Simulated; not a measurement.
# W3N4: a test of stability by relaxation, part 2 of 2

Aim: for W3N4, disturb the structure and relax it again.

DFT PBEsol, scalar-relativistic, plane waves, PAW.

## Step 5: Relaxation of the disturbed structure

The input, input.yaml:

```yaml
crystal:
  lattice:
    - [4.1798687717, 0.0, 0.0]
    - [0.0, 4.1798687717, 0.0]
    - [0.0, 0.0, 4.1798687717]
  atoms:
    - { symbol: W, position: [0.5100933094, 0.5087393316, -0.021881575] }
    - { symbol: W, position: [0.0100933094, 0.5087393316, 0.478118425] }
    - { symbol: W, position: [0.5100933094, 0.0087393316, 0.478118425] }
    - { symbol: "N", position: [0.5100933094, 0.5087393316, 0.478118425] }
    - { symbol: "N", position: [0.5100933094, 0.0087393316, -0.021881575] }
    - { symbol: "N", position: [-0.0605598563, 0.4475640106, 0.1312894499] }
    - { symbol: "N", position: [0.0100933094, 0.0087393316, 0.478118425] }
basis:
  ecutwfc: 420
kpoints:
  mp_grid: { grid: [8, 8, 8] }
hamiltonian:
  xc: pbesol
scf:
  occupations: { method: gaussian, width: 0.15 }
output:
  forces: true
  stress: true
  eigenvalues: true
relax:
  adjacent_minimum: "off"
  f_tol: 0.01
  max_steps: 80
  cell: { stress_tol: 0.1 }
```

Command:

```
$ dft run input.yaml --threads 2 --pin off --max-ram 5120MiB --backend cpu --events-out ev --progress --plain --runs-dir out
```

Standard output:

```text
Warning: RAYON_NUM_THREADS=2 ignored (pool sized by the plan → 2); use --threads N
Engine: dft, x86_64-unknown-linux-gnu
Pseudopotentials: kind: paw
Pseudopotential: W, paw, valence charge 14, recommended cutoff 420 eV (normal), W.paw
Pseudopotential: N, paw, valence charge 5, recommended cutoff 420 eV (normal), N.paw
Functional definition: PBEsol
  exchange = pbesol_x
  correlation = pbesol_c
Crystal: 7 atoms, lattice volume = 73.028 Å³
Basis set: ecut = 420 eV, 1365 PW (Γ), exchange–correlation on 60×60×60 points (8 copies of the dense FFT grid, shifted against one another)
Bands: 38, of which v1, the nominal top of the filled ones, is band 31 counted from 1 (30 counted from 0)
Symmetry: 1 space group operations
Space group: P1 (ITA 1), of the structure as read, at distance tolerance 4.2e-5 Å
k-points: 260 of 512 (time reversal used)
Non-local potential: W, projectors of the file, l = 0: 3, l = 1: 2, l = 2: 2, l = 3: 1
Non-local potential: N, projectors of the file, l = 0: 2, l = 1: 2, l = 2: 1
PAW form: soft (Blöchl's): semilocal exchange-correlation on the pseudo side does not see the compensation charge
PAW frozen core: W, regenerated for the run's functional, and the local potential with it (the file was generated under x = pbe(κ = 0.804, μ = 0.2195149727645171), c = pbe(β = 0.06672455060314922))
PAW frozen core: N, regenerated for the run's functional, and the local potential with it (the file was generated under x = pbe(κ = 0.804, μ = 0.2195149727645171), c = pbe(β = 0.06672455060314922))
PAW one-centre angular grid: W, 590 points (default); XC on 64 Gauss nodes
PAW one-centre angular grid: N, 110 points (default); XC on 64 Gauss nodes
Initial density: superposition of atomic densities (neutral atoms: chi_scale 0, normalization atom), corrected by the library's trained network
Initial wavefunctions: pseudopotential atomic-orbital guess
Functional: x = pbesol(κ = 0.804, μ = 0.12345679012345678), c = pbesol(β = 0.046)
SCF iter   1: F=—  HF=-32280.163980 eV  |F-HF|=—  |Δ(HF+E_count)|=         —  Δρ=2.51e-2  dr2=6.04e-1  ethr=1.77e-3  ⟨swp⟩=6.8  Hψ=41960  notcnv=0
preconditioner: auto → LDOS  [metal: Δε(μ)=0.004 eV  Ē_g=9.594 eV  σ=0.150 eV  W_gap=0.02  n_scr=26 (ndim 8)  ℏωp=26.8 eV  f_vac=0.021  D(μ)=3.23/eV (n_scr^D=26)  β→1.0]
SCF iter   2: F=—  HF=-32280.085637 eV  |F-HF|=—  |Δ(HF+E_count)|=   7.83e-2  Δρ=1.21e-2  dr2=9.75e-2  ethr=9.74e-4  ⟨swp⟩=2.0  Hψ=17438  notcnv=0  defer=303
SCF iter   3: F=—  HF=-32280.064627 eV  |F-HF|=—  |Δ(HF+E_count)|=   2.10e-2  Δρ=3.11e-3  dr2=7.97e-3  ethr=1.57e-4  ⟨swp⟩=2.0  Hψ=15063  notcnv=0  defer=303
SCF iter   4: F=—  HF=-32280.062988 eV  |F-HF|=—  |Δ(HF+E_count)|=   1.64e-3  Δρ=6.21e-4  dr2=3.55e-4  ethr=1.28e-5  ⟨swp⟩=2.0  Hψ=14150  notcnv=0  defer=303
SCF iter   5: F=—  HF=-32280.062925 eV  |F-HF|=—  |Δ(HF+E_count)|=   6.28e-5  Δρ=1.20e-4  dr2=1.34e-5  ethr=5.73e-7  ⟨swp⟩=2.0  Hψ=14371  notcnv=0  defer=303
SCF iter   6: F=—  HF=-32280.062873 eV  |F-HF|=—  |Δ(HF+E_count)|=   5.17e-5  Δρ=3.45e-5  dr2=7.69e-7  ethr=2.16e-8  ⟨swp⟩=2.0  Hψ=15577  notcnv=0  defer=293
SCF iter   7: F=-32280.062873 eV  HF=-32280.062873 eV  |F-HF|=2.33e-8  |Δ(HF+E_count)|=   3.78e-8  Δρ=8.86e-6  dr2=4.90e-8  ethr=1.61e-10  ⟨swp⟩=12.1  Hψ=49628  notcnv=0
SCF 1 converged in 7 iterations: F = -32280.062873 eV  dr2 = 4.90e-8
relax step   1: F+E_penalty+E_count = -32280.06287310 eV  Δ(F+E_penalty+E_count) = +0.000e0 eV  max|allowed force component| = 2.439e1 eV/Å  Δτ_max = 0.0000 Å  P = +37.344 GPa  Ω = 73.028 Å³  (7 SCF iters, dr2 threshold 1.00e-7 eV, accepted)
Crystal: 7 atoms, lattice volume = 75.322 Å³
Basis set: ecut = 420 eV, 1451 PW (Γ), exchange–correlation on 60×60×60 points (8 copies of the dense FFT grid, shifted against one another)
Initial density: handed on by an earlier stage of this run
Initial wavefunctions: those handed on with the density
iter 1 solved again at ethr=8.55e-4 eV; its pass at ethr=3.10e-3 eV (dr2=5.30e-1 eV) is discarded
SCF iter   1: F=—  HF=-32283.840634 eV  |F-HF|=—  |Δ(HF+E_count)|=         —  Δρ=2.73e-2  dr2=5.29e-1  ethr=8.55e-4  ⟨swp⟩=1.0  Hψ=62259  notcnv=0
preconditioner: auto → LDOS  [metal: Δε(μ)=0.002 eV  Ē_g=9.308 eV  σ=0.150 eV  W_gap=0.01  n_scr=26 (ndim 8)  ℏωp=26.4 eV  f_vac=0.022  D(μ)=3.49/eV (n_scr^D=26)  β→1.0]
SCF iter   2: F=—  HF=-32283.742606 eV  |F-HF|=—  |Δ(HF+E_count)|=   9.80e-2  Δρ=1.35e-2  dr2=1.54e-1  ethr=8.53e-4  ⟨swp⟩=2.2  Hψ=19060  notcnv=0  defer=2
SCF iter   3: F=—  HF=-32283.688642 eV  |F-HF|=—  |Δ(HF+E_count)|=   5.40e-2  Δρ=2.52e-3  dr2=8.25e-3  ethr=2.48e-4  ⟨swp⟩=2.0  Hψ=18695  notcnv=0  defer=71
SCF iter   4: F=—  HF=-32283.686050 eV  |F-HF|=—  |Δ(HF+E_count)|=   2.59e-3  Δρ=5.79e-4  dr2=2.75e-4  ethr=1.33e-5  ⟨swp⟩=2.0  Hψ=16952  notcnv=0  defer=71
SCF iter   5: F=—  HF=-32283.686050 eV  |F-HF|=—  |Δ(HF+E_count)|=   9.81e-8  Δρ=1.60e-4  dr2=1.73e-5  ethr=4.43e-7  ⟨swp⟩=2.0  Hψ=15991  notcnv=0  defer=71
SCF iter   6: F=—  HF=-32283.686052 eV  |F-HF|=—  |Δ(HF+E_count)|=   1.80e-6  Δρ=4.40e-5  dr2=1.05e-6  ethr=2.79e-8  ⟨swp⟩=2.0  Hψ=13963  notcnv=0  defer=71
SCF iter   7: F=-32283.686053 eV  HF=-32283.686053 eV  |F-HF|=1.35e-8  |Δ(HF+E_count)|=   2.99e-7  Δρ=8.43e-6  dr2=4.12e-8  ethr=1.13e-9  ⟨swp⟩=8.6  Hψ=43703  notcnv=0
SCF 2 converged in 7 iterations: F = -32283.686053 eV  dr2 = 4.12e-8
relax step   2: F+E_penalty+E_count = -32283.68605257 eV  Δ(F+E_penalty+E_count) = -3.623e0 eV  max|allowed force component| = 8.465e0 eV/Å  Δτ_max = 0.1944 Å  P = +4.882 GPa  Ω = 75.322 Å³  energy of the carried Pulay correction = -7.959e-3 eV  (7 SCF iters, dr2 threshold 7.00e-7 eV, accepted)
Crystal: 7 atoms, lattice volume = 74.317 Å³
Basis set: ecut = 420 eV, 1425 PW (Γ), exchange–correlation on 60×60×60 points (8 copies of the dense FFT grid, shifted against one another)
iter 1 solved again at ethr=4.64e-4 eV; its pass at ethr=3.10e-3 eV (dr2=2.87e-1 eV) is discarded
SCF iter   1: F=—  HF=-32284.955536 eV  |F-HF|=—  |Δ(HF+E_count)|=         —  Δρ=2.19e-2  dr2=2.88e-1  ethr=4.64e-4  ⟨swp⟩=1.0  Hψ=56949  notcnv=0
preconditioner: auto → LDOS  [metal: Δε(μ)=0.008 eV  Ē_g=9.372 eV  σ=0.150 eV  W_gap=0.03  n_scr=26 (ndim 8)  ℏωp=26.6 eV  f_vac=0.018  D(μ)=3.14/eV (n_scr^D=26)  β→1.0]
SCF iter   2: F=—  HF=-32284.929386 eV  |F-HF|=—  |Δ(HF+E_count)|=   2.62e-2  Δρ=1.28e-2  dr2=1.72e-1  ethr=4.64e-4  ⟨swp⟩=2.0  Hψ=18677  notcnv=0  defer=1
SCF iter   3: F=—  HF=-32284.871540 eV  |F-HF|=—  |Δ(HF+E_count)|=   5.78e-2  Δρ=2.28e-3  dr2=5.42e-3  ethr=2.78e-4  ⟨swp⟩=2.0  Hψ=18137  notcnv=0  defer=23
SCF iter   4: F=—  HF=-32284.869995 eV  |F-HF|=—  |Δ(HF+E_count)|=   1.55e-3  Δρ=4.98e-4  dr2=1.57e-4  ethr=8.74e-6  ⟨swp⟩=2.0  Hψ=16086  notcnv=0  defer=23
SCF iter   5: F=—  HF=-32284.870096 eV  |F-HF|=—  |Δ(HF+E_count)|=   1.01e-4  Δρ=1.12e-4  dr2=5.85e-6  ethr=2.53e-7  ⟨swp⟩=2.1  Hψ=15345  notcnv=0  defer=23
SCF iter   6: F=-32284.870097 eV  HF=-32284.870097 eV  |F-HF|=1.94e-7  |Δ(HF+E_count)|=   1.21e-6  Δρ=3.39e-5  dr2=6.35e-7  ethr=1.13e-9  ⟨swp⟩=8.7  Hψ=49055  notcnv=0
SCF 3 converged in 6 iterations: F = -32284.870097 eV  dr2 = 6.35e-7
relax step   3: F+E_penalty+E_count = -32284.87009664 eV  Δ(F+E_penalty+E_count) = -1.184e0 eV  max|allowed force component| = 4.863e0 eV/Å  Δτ_max = 0.2000 Å  P = +2.102 GPa  Ω = 74.317 Å³  energy of the carried Pulay correction = -4.503e-3 eV  (6 SCF iters, dr2 threshold 7.00e-7 eV, accepted)
[... from here on, the SCF cycles and remarks between the steps are left out ...]
relax step   4: F+E_penalty+E_count = -32285.32697348 eV  Δ(F+E_penalty+E_count) = -4.569e-1 eV  max|allowed force component| = 3.806e0 eV/Å  Δτ_max = 0.1949 Å  P = +4.375 GPa  Ω = 72.718 Å³  energy of the carried Pulay correction = +1.094e-3 eV  (7 SCF iters, dr2 threshold 7.00e-7 eV, accepted)
relax step   5: F+E_penalty+E_count = -32285.92481575 eV  Δ(F+E_penalty+E_count) = -5.978e-1 eV  max|allowed force component| = 4.194e-1 eV/Å  Δτ_max = 0.2000 Å  P = -0.371 GPa  Ω = 73.244 Å³  energy of the carried Pulay correction = -7.600e-4 eV  (7 SCF iters, dr2 threshold 7.00e-7 eV, accepted)
relax step   6: F+E_penalty+E_count = -32285.96497564 eV  Δ(F+E_penalty+E_count) = -4.016e-2 eV  max|allowed force component| = 5.407e-1 eV/Å  Δτ_max = 0.0806 Å  P = +0.292 GPa  Ω = 73.073 Å³  energy of the carried Pulay correction = -1.598e-4 eV  (6 SCF iters, dr2 threshold 7.00e-7 eV, accepted)
relax step   7: F+E_penalty+E_count = -32286.01510282 eV  Δ(F+E_penalty+E_count) = -5.013e-2 eV  max|allowed force component| = 5.645e-2 eV/Å  Δτ_max = 0.0759 Å  P = +0.205 GPa  Ω = 73.106 Å³  energy of the carried Pulay correction = -2.769e-4 eV  (6 SCF iters, dr2 threshold 7.00e-7 eV, accepted)
relax step   8: F+E_penalty+E_count = -32286.01689255 eV  Δ(F+E_penalty+E_count) = -1.790e-3 eV  max|allowed force component| = 9.498e-3 eV/Å  Δτ_max = 0.0061 Å  P = -0.012 GPa  Ω = 73.137 Å³  energy of the carried Pulay correction = -3.856e-4 eV  (4 SCF iters, dr2 threshold 7.00e-7 eV, accepted)
relax step   9: F+E_penalty+E_count = -32286.01697480 eV  Δ(F+E_penalty+E_count) = -8.225e-5 eV  max|allowed force component| = 2.258e-3 eV/Å  Δτ_max = 0.0006 Å  P = -0.018 GPa  Ω = 73.136 Å³  energy of the carried Pulay correction = -3.818e-4 eV  (4 SCF iters, dr2 threshold 9.91e-8 eV, accepted)
relax step  10: F+E_penalty+E_count = -32286.01868273 eV  Δ(F+E_penalty+E_count) = -1.708e-3 eV  max|allowed force component| = 2.234e-3 eV/Å  Δτ_max = 0.0000 Å  P = +0.020 GPa  Ω = 73.136 Å³  stress off target by 1.72e-1 GPa  SCF on the basis re-selected at this cell (its energy is not comparable with the rows above)  (6 SCF iters)
relax step  11: F+E_penalty+E_count = -32286.01869254 eV  Δ(F+E_penalty+E_count) = -9.810e-6 eV  max|allowed force component| = 1.691e-3 eV/Å  Δτ_max = 0.0005 Å  P = +0.007 GPa  Ω = 73.142 Å³  energy of the carried Pulay correction = -2.556e-5 eV  (4 SCF iters, dr2 threshold 7.40e-8 eV, accepted)
iter 1 solved again at ethr=4.55e-8 eV; its pass at ethr=3.10e-3 eV (dr2=2.82e-5 eV) is discarded
SCF iter   1: F=—  HF=-32286.018780 eV  |F-HF|=—  |Δ(HF+E_count)|=         —  Δρ=6.93e-6  dr2=9.99e-9  ethr=4.55e-8  ⟨swp⟩=4.1  Hψ=74418  notcnv=0
SCF iter   2: F=—  HF=-32286.018769 eV  |F-HF|=—  |Δ(HF+E_count)|=   1.09e-5  Δρ=6.15e-6  dr2=2.06e-8  ethr=1.61e-11  ⟨swp⟩=4.4  Hψ=28621  notcnv=0
SCF iter   3: F=—  HF=-32286.018769 eV  |F-HF|=—  |Δ(HF+E_count)|=   3.23e-9  Δρ=2.12e-6  dr2=7.03e-10  ethr=1.61e-11  ⟨swp⟩=2.0  Hψ=14767  notcnv=0
SCF iter   4: F=—  HF=-32286.018769 eV  |F-HF|=—  |Δ(HF+E_count)|=  5.09e-10  Δρ=8.57e-7  dr2=4.24e-10  ethr=1.00e-12  ⟨swp⟩=7.2  Hψ=40807  notcnv=0
SCF iter   5: F=-32286.018769 eV  HF=-32286.018769 eV  |F-HF|=7.28e-11  |Δ(HF+E_count)|=  2.91e-11  Δρ=3.30e-7  dr2=8.30e-11  ethr=1.00e-12  ⟨swp⟩=5.0  Hψ=35778  notcnv=0
SCF 12 converged in 5 iterations: F = -32286.018769 eV  dr2 = 8.30e-11
relax step  12: F+E_penalty+E_count = -32286.01876906 eV  Δ(F+E_penalty+E_count) = -7.652e-5 eV  max|allowed force component| = 1.670e-3 eV/Å  Δτ_max = 0.0000 Å  P = +0.008 GPa  Ω = 73.142 Å³  stress off target by 1.38e-2 GPa  SCF on the basis re-selected at this cell (its energy is not comparable with the rows above)  (5 SCF iters)
basis re-selected at this cell: Δ(F+E_penalty+E_count) = -7.652e-5 eV, ΔP = +0.000 GPa vs the last step (what re-selecting the basis moved, of the pressure what is left beyond the Pulay correction that the steps carried, after the strain that the cell walked since its last selection, with what the two solves' SCF thresholds leave and, on support functions, any second-order correction that the steps lacked; it is no measure of the basis error at this ecutwfc). This SCF's stress stands 1.38e-2 GPa from its target on what of the cell is left free (relax.cell.stress_tol is 1.00e-1 GPa) and its largest allowed force component is 1.67e-3 eV/Å (relax.f_tol is 1.00e-2 eV/Å): within both
SCF converged after 5 iterations
Free energy (F): -32286.018769 eV
Harris-Foulkes:  -32286.018769 eV  (|F-HF|=7.28e-11)
Internal energy: -32285.999450 eV  (E = F + TS)
E sigma→0 (E₀):  -32286.009110 eV
Entropy (-TS):   -0.019319 eV (-2.760 meV/atom)
Fermi energy:    18.714274 eV
--- Per-component energies (eV) ---
  E_band       = -275.406086
  E_kinetic    = 1881.522680
  E_local      = -2961.295478  (includes V_loc(G=0)·N_el)
  E_nonlocal   = 189.419345
  E_hartree    = 1047.313645
  E_xc         = -1035.518376
  E_vxc        = -1022.245037  (∫ρ·V_xc dr)
  E_paw        = -25797.492002  (= ΣΔE_a)
  E_vpaw       = -457.435265  (= ΣTr[D̂ρ^β])
  E_aug_tail   = 0.000261  (compensation charges beyond the density's cutoff)
  E_ewald      = -5610.727297
  E_core_change = 0.777772  (= ΣΔE_core)
  E_smearing   = -0.019319  (= −TS)
  E_closure    = 0.000000  (closes the sum)
  Σ components = -32286.018769   (vs F -32286.018769, Δ=0.00e0)
--- Forces (eV/Å), atoms counted from 1 ---
  atom   1  W      0.00095542    -0.00069376    -0.00151626
  atom   2  W     -0.00166987    -0.00065289     0.00072517
  atom   3  W      0.00093529     0.00161177     0.00069884
  atom   4  N      0.00040975    -0.00017955     0.00026145
  atom   5  N     -0.00032203    -0.00015641     0.00015747
  atom   6  N     -0.00023849     0.00036964     0.00010106
  atom   7  N     -0.00006850    -0.00029923    -0.00042666
  max |Σ_I F_I| component: 1.57e-6 eV/Å
--- Stress (GPa, compression-positive) ---
        0.006613      -0.002672       0.003614
       -0.002672       0.008473      -0.003098
        0.003614      -0.003098       0.007529
  P = ⅓ Tr σ = 0.0075 GPa (0.075 kbar)
--- Band table (eV; the first three rows and the last of 260) ---
  k-point 0: bands = ["-56.4870", "-56.3737", "-56.3737", "-21.3268", "-21.1039", "-21.1038", "-20.7261", "-20.7261", "-20.6182", "-20.5233", "-20.3229", "-20.3228", "0.0156", "2.0802", "3.0912", "3.0912", "11.9215", "12.3563", "12.3564", "13.8403", "13.8404", "14.2510", "14.9451", "14.9452", "15.1931", "15.6147", "15.7691", "15.7691", "16.9774", "17.1720", "17.1721", "17.8094", "18.6866", "18.6867", "19.5420", "19.5420", "20.7307", "22.3267"]
  k-point 1: bands = ["-56.4847", "-56.3759", "-56.3737", "-21.3194", "-21.0935", "-21.0891", "-20.7374", "-20.7322", "-20.6259", "-20.5205", "-20.3400", "-20.3279", "0.1353", "2.1703", "3.0942", "3.2085", "11.7767", "12.1969", "12.2866", "13.6428", "13.6433", "14.0915", "14.4686", "14.9482", "15.2644", "15.3380", "15.8090", "15.8692", "16.5151", "16.7914", "16.8469", "18.0988", "18.9314", "19.1310", "19.5703", "20.1525", "21.0259", "22.3260"]
  k-point 2: bands = ["-56.4789", "-56.3817", "-56.3736", "-21.3011", "-21.0660", "-21.0460", "-20.7665", "-20.7552", "-20.6439", "-20.5141", "-20.3814", "-20.3404", "0.4455", "2.3993", "3.1006", "3.5152", "11.1671", "12.0002", "12.1311", "13.0687", "13.2727", "13.3485", "13.8084", "14.1447", "15.3442", "15.4593", "16.0089", "16.1791", "16.2474", "16.4680", "16.5505", "17.9925", "19.5020", "19.7318", "20.1301", "20.8537", "21.2789", "22.2589"]
  k-point 259: bands = ["-56.4475", "-56.3932", "-56.3932", "-21.5835", "-21.1127", "-21.0589", "-21.0589", "-20.5600", "-20.5600", "-20.3362", "-20.3088", "-20.3088", "2.7141", "4.5110", "4.6386", "4.6387", "8.6659", "8.6659", "8.8622", "10.5069", "11.3892", "11.3893", "11.5034", "11.7047", "12.0306", "12.0306", "16.4421", "16.4421", "19.3077", "19.7847", "19.7847", "20.7539", "20.7541", "20.9703", "21.6070", "21.7809", "21.7809", "23.6128"]
--- Relaxed structure (10 steps of the walk, 10 accepted, 2 SCFs on fresh bases) ---
  F+E_penalty+E_count = -32286.01876906 eV   max|allowed force component| = 1.670e-3 eV/Å   (the final SCF, on the basis selected at the relaxed cell)
  cell:  # Å, volume = 73.1422 Å³
    - [4.182588186406445, -0.04724758406597404, 0.047229800797484]
    - [-0.04724758406597404, 4.182573889415933, -0.04723749284970234]
    - [0.047229800797484, -0.04723749284970234, 4.182581141328943]
  atoms:
    - { symbol: W, position: [0.51707704313748, 0.48291978481596287, -0.03391614070484313] }
    - { symbol: W, position: [-0.03391853407324253, 0.4829194456084674, 0.5170803026042735] }
    - { symbol: W, position: [0.5170765889746295, 0.03391421308347653, 0.5170804874293052] }
    - { symbol: N, position: [0.46694523249120934, 0.5330491052879542, 0.46694748724532237] }
    - { symbol: N, position: [0.5093107836495293, -0.011748712258499654, 0.01174906811390556] }
    - { symbol: N, position: [0.011755586122843224, 0.4906897451339695, 0.011746595742877798] }
    - { symbol: N, position: [0.011753299797551044, -0.011743581471330049, 0.5093121994691588] }
```

Wall time 2 min (2 threads of AMD EPYC 9R45 (Zen 5), shared host); peak memory 0.85 GiB.

Step by step:

| step | E - E(step 1) (eV/cell) | largest force component (eV/Å) | pressure (GPa) | volume (Å³) |
| --- | --- | --- | --- | --- |
| 1 | 0.0000 | 24.3909 | 37.34 | 73.03 |
| 2 | -3.6232 | 8.4655 | 4.88 | 75.32 |
| 3 | -4.8072 | 4.8630 | 2.10 | 74.32 |
| 4 | -5.2641 | 3.8058 | 4.38 | 72.72 |
| 5 | -5.8619 | 0.4194 | -0.37 | 73.24 |
| 6 | -5.9021 | 0.5407 | 0.29 | 73.07 |
| 7 | -5.9522 | 0.0564 | 0.20 | 73.11 |
| 8 | -5.9540 | 0.0095 | -0.01 | 73.14 |
| 9 | -5.9541 | 0.0023 | -0.02 | 73.14 |
| 10 | -5.9558 | 0.0022 | 0.02 | 73.14 |
| 11 | -5.9558 | 0.0017 | 0.01 | 73.14 |
| 12 | -5.9559 | 0.0017 | 0.01 | 73.14 |

Step 1 is the start. Steps 10, 12 each repeat the geometry before them on a plane-wave basis chosen anew, so the energy can jump there without any move.

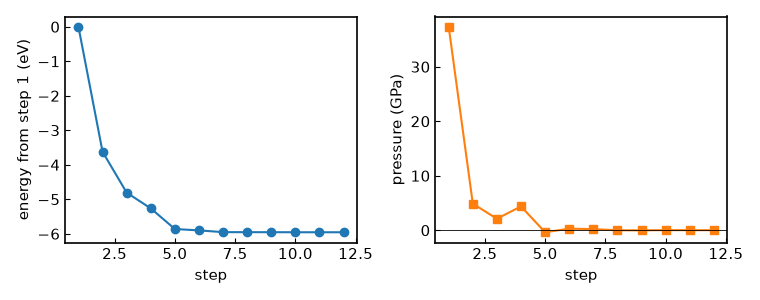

Energy and pressure along the relaxation.

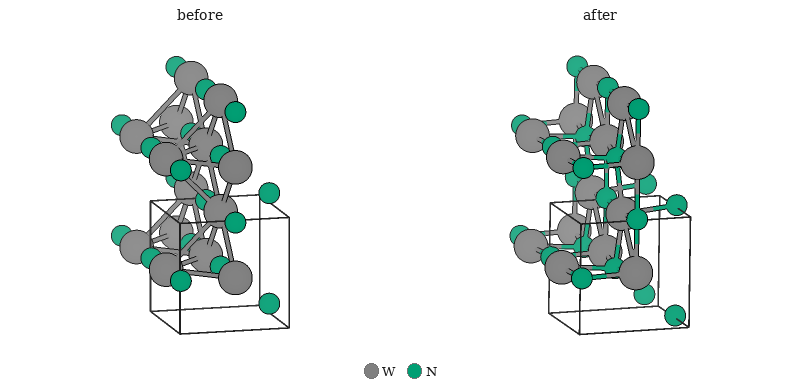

Before and after, at one scale.

|  | before | after | change |
| --- | --- | --- | --- |
| a (Å) | 4.180 | 4.183 | +0.1 % |
| b (Å) | 4.180 | 4.183 | +0.1 % |
| c (Å) | 4.180 | 4.183 | +0.1 % |
| α (°) | 90.00 | 91.30 | +1.4 % |
| β (°) | 90.00 | 88.70 | -1.4 % |
| γ (°) | 90.00 | 91.30 | +1.4 % |
| volume (Å³/atom) | 10.43 | 10.45 | +0.2 % |
| shortest distance (Å) | 1.501 | 2.082 | +38.7 % |
| space group (0.01 Å) | P1 | R3m | changed |

## Step 6: Outcome

This closing draws on all 2 parts. Changes of volume or cell count from the first structure of part 1.

```
                                 quantity                                    value
                  cost of the disturbance                           731.3 meV/atom
end of the relaxation, from the reference                          -119.5 meV/atom
                        final space group  R3m (tolerance 0.05 Å; reference Pm-3m)
                            volume change                                  +0.16 %
```

In words: It ends 119.5 meV/atom below the reference in R3m: the more symmetric structure was not the lowest nearby. The runs treat W without spin-orbit coupling. Where forces pass 15 eV/Å atoms stand far too close, the PAW spheres overlap strongly and those numbers are rough.
